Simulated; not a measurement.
# Is InP topological?

Aim: the topological invariants of the filled bands of InP with spin–orbit coupling.

Calculated with an electronic-structure code; PBE, plane waves, spinors with spin–orbit coupling.

The database entry behind the starting cell differs from later determinations by our own check (0.1 to 0.3 % short, probably kX units), so it need not match the best structure at ambient conditions.

### 1. Starting point

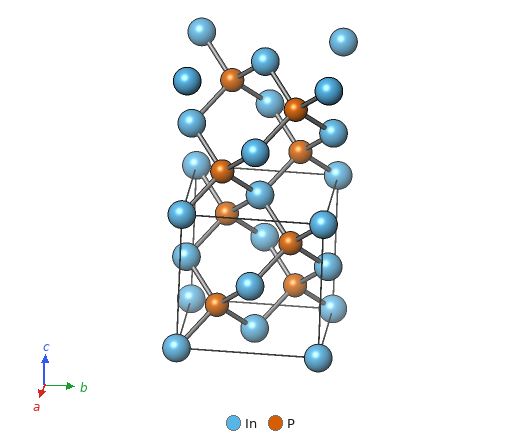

The cell as given, slightly off an axis (indium blue, phosphorus orange). 1×1×2 cells are drawn. This picture shows the conventional cell, with its axes. Bonds to atoms that aren't drawn are left out. Some periodic images of atoms are drawn too.

The cell is taken from the Crystallography Open Database. 

### 2. Self-consistent run, the program

Spin–orbit coupling can change the order of the bands, so the run uses two-component states.

Input file input.yaml:

```yaml
crystal:
  lattice:
    - [0.0, 2.9305, 2.9305]
    - [2.9305, 0.0, 2.9305]
    - [2.9305, 2.9305, 0.0]
  atoms:
    - { symbol: In, position: [0.0, 0.0, 0.0] }
    - { symbol: P, position: [0.25, 0.25, 0.25] }
kpoints:
  mp_grid: { grid: [6, 6, 6] }
  band_path:
    path:
      - [0.0, 0.0, 0.0]
      - [-0.5, -0.5, 0.0]
      - [-0.375, -0.375, 0.25]
      - [-0.375, 0.0, 0.375]
      - [0.0, 0.0, 0.0]
      - [0.0, 0.0, 0.5]
    npoints: 15
scf:
  occupations: { method: fermi_dirac, width: 0.05 }
  n_extra_bands: 10
  max_iter: 120
hamiltonian:
  xc: pbe
magnetization:
  noncollinear: true
  spin_orbit: true
output:
  write_bands: true
  eigenvalues: true
checkpoint:
  write: ck
```

Command:

```bash
dft run input.yaml --threads 2 --pin off --max-ram 5120MiB --backend cpu --events-out ev --progress --plain --runs-dir out
```

Numbers of over 12 decimals in the logs are rounded to 6 here.

Log:

```text
scf.n_extra_bands = 10 over 18 filled bands (N_el = 18.0): the run solves 28 bands
Engine: dft, x86_64-unknown-linux-gnu
Pseudopotentials: kind: paw_fr
Pseudopotential: In, paw_fr, valence charge 13, recommended cutoff 420 eV (normal), In.paw#standard-fr
Pseudopotential: P, paw_fr, valence charge 5, recommended cutoff 420 eV (normal), P.paw#standard-fr
Functional definition: PBE
[...]
k-point 0: bands = [... 14 lower, 7.0312, 7.0312, 7.0312, 7.0312, 7.7166, 7.7166, 10.7750, 10.7750, ... 6 higher]
  k-point 1: bands = [... 14 lower, 6.6508, 6.6508, 6.7287, 6.7418, 8.8011, 8.8011, 11.2820, 11.2820, ... 6 higher]
  k-point 2: bands = [... 14 lower, 6.1669, 6.1669, 6.2673, 6.2787, 8.6564, 8.6564, 11.7512, 11.7512, ... 6 higher]
  k-point 15: bands = [... 14 lower, 4.1007, 4.1909, 4.2413, 4.2761, 10.2465, 10.3099, 10.6196, 10.6315, ... 6 higher]
[key lines of the parts left out:]
SCF converged after 7 iterations
Magnetization: |M| = 0.0000 μB,  M = (+0.0000, +0.0000, +0.0000) μB
Free energy (F): -6355.896798 eV
Fermi energy:    7.393204 eV
```

Wall time 9.3 s (2 threads of Intel Xeon Platinum 8259CL at 2.50GHz (Skylake/Cascade Lake), shared host); peak memory 0.48 GiB; 13 s of CPU time.

This step gave:

```yaml
fermi_energy: 7.393 eV
gap_the_smaller_of_mesh_and_path: 0.685 eV
```

The run, held to time reversal, converged; its Fermi energy lies at 7.39 eV on this program's zero.

### 3. Topological invariants

The run restarts from the converged density, follows the filled states over planes of the zone, and reads parities where the symmetry of the state allows it.

input.yaml, the sections that differ from step 2:

```yaml
kpoints:
  mp_grid: { grid: [6, 6, 6] }
checkpoint:
  read: ck
output:
  topological_invariants: true
# crystal, scf, hamiltonian, magnetization: as in step 2
```

Log:

```text
[...]
Crystal: 2 atoms, lattice volume = 50.333 Å³
Basis set: ecut = 420 eV, 941 PW (Γ)
Bands: 28, of which v1, the nominal top of the filled ones, is band 18 counted from 1 (17 counted from 0)
Symmetry: 24 space group operations + 24 with time reversal
[...]
k-points: 16 of 216 (time reversal used)
[...]
Z2 = 0;(000)
  bands 18 and 19 are separated throughout the zone, as estimated from the states at the SCF's k-points
  smallest direct gap kept (no minimum is searched for): 0.6854 eV, known to 1.0e-4 eV, at k = (0.0000, 0.0000, 0.0000) in reciprocal vectors
  plane       ν
  k1 = 0      0
  k1 = 1/2    0
  k2 = 0      0
  k2 = 1/2    0
  k3 = 0      0
  k3 = 1/2    0
[key lines of the parts left out:]
Converged-ψ floor refinement (derivative, response, wavefunction or occupation consumer): ⟨swp⟩=7.8  Hψ=3490  notcnv=0
SCF converged after 3 iterations
Magnetization: |M| = 0.0000 μB,  M = (+0.0000, +0.0000, +0.0000) μB
Free energy (F): -6355.896798 eV
Fermi energy:    7.393235 eV
```

Run time: 23 s. Hardware: 2 threads; peak memory 0.52 GiB.

Planes of the zone:

```csv
normal,place,result
b1,centre,ν = 0
b1,face,ν = 0
b2,centre,ν = 0
b2,face,ν = 0
b3,centre,ν = 0
b3,face,ν = 0
```

These indices vanish; phases protected by mirrors or rotations are not tested by them.

### 4. Results

```
direct gap between filled and empty bands : open
Z₂ indices                                : 0;(000)
```

**Reading.** These indices vanish; phases protected by mirrors or rotations are not tested by them.

[Logs and program files are shortened in this print: banners, set-up blocks, solver, clock and traceback lines can be left out without a mark of their own.]

[Logs are printed without paths, hosts, clocks, repeated set-up lines and the standing remarks that a program may print on its own settings, such as how far it seeks lower states.]

[Hosts, paths, dates, database ids (printed as entryN), source tags and the programs' standing remarks are cut or masked in the printed files.]

[Where a cell is said to come from a database of computed structures, the database is the Materials Project.]

[Lattice constants of own cells that a recipe calls measured were typed without a cited source.]
